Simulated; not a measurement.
**GdP: density, localisation and related maps**

```xyz
8
Lattice="5.7399 0.0000 0.0000 0.0000 5.7399 0.0000 0.0000 0.0000 5.7399" Properties=species:S:1:pos:R:3 pbc="T T T"
Gd    0.0000    0.0000    0.0000
Gd    2.8699    2.8699    0.0000
Gd    2.8699    0.0000    2.8699
Gd    0.0000    2.8699    2.8699
P     2.8699    0.0000    0.0000
P     0.0000    2.8699    0.0000
P     0.0000    0.0000    2.8699
P     2.8699    2.8699    2.8699
```

Space group Fm-3m; a structure from a database of computed crystals, not necessarily the ambient phase; spin-polarised.

The calculation used DFT, PBE, PAW with the program's default frozen-core files, scalar-relativistic.

The density is the valence pseudo-density of a PAW calculation; it isn't the true density close to the nuclei.

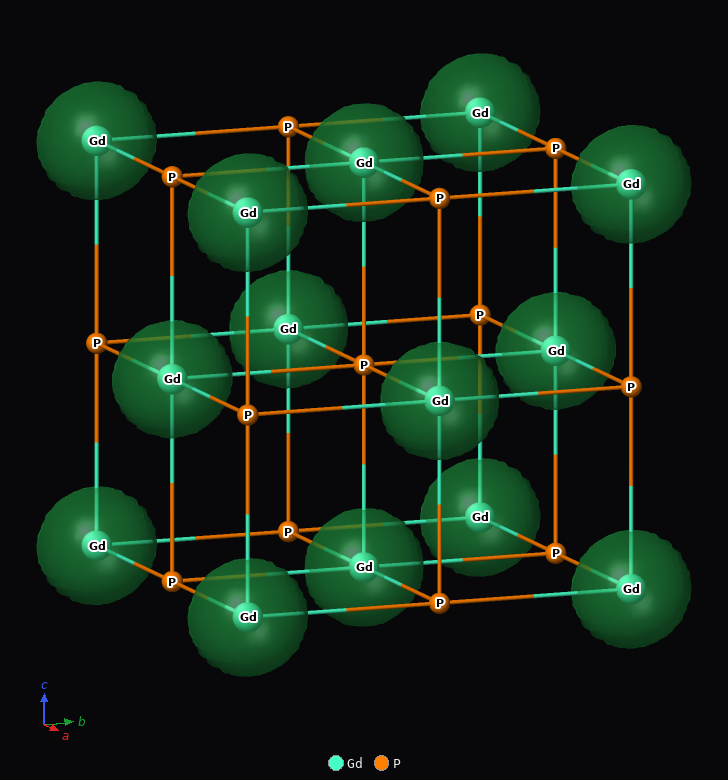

Figure 1. Isosurface of the spin density (up minus down) at +0.4 e/Å³ (green), seen slightly off an axis. Sticks mark near contacts.

Q: Describe the spin distribution.

A: The spin density sits on Gd: +6.9 μB (×4) in one cell of 8 atoms, with smaller moments on other sites: P (up to −0.07 μB): parallel moments, as they must be, since the calculation's own cell holds one magnetic site. The cell of the calculation (2 atoms) carries 7.0 μB of net spin moment.

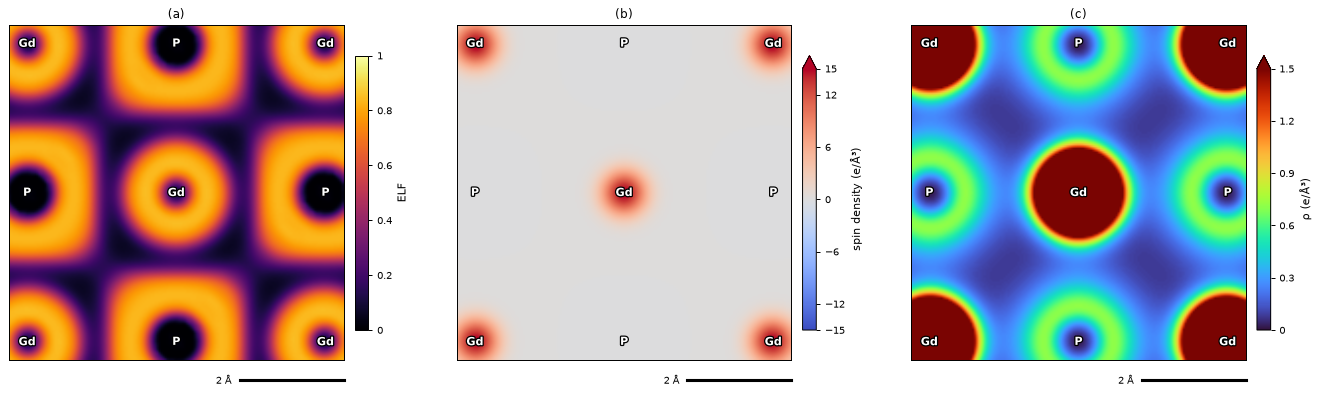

Figure 2. (a) ELF; (b) spin density; (c) valence pseudo-density on the (100) plane of the conventional cell.

Q: Interpret the plot.

A: The plane passes through Gd and P nuclei. Gd–P (2.87 Å): ρ is about 0.26 e/Å³ halfway; the ELF peaks at about 0.85 in the valence shell of P, 0.9 Å from its nucleus, and drops to about 0.20 between the two atoms. Between the atoms the lowest density in this plane is 0.08 e/Å³. The features right at Gd lie inside the PAW spheres, where the map follows smoothed inner orbitals and isn't to be read closely.

Q: Does the calculation give a band gap?

A: It is gapless in this calculation (a metal or semimetal).

Time and hardware: the run behind this (2 atoms in its input) took 5.3 s of wall time on 2 threads of Arm Neoverse V1, with a peak memory of 0.41 GiB. Command: `dft run input.yaml --threads 2 --pin off --max-ram 5120MiB --backend cpu --events-out ev --progress --plain --runs-dir out`. The host was shared with other jobs. The program was a development build.
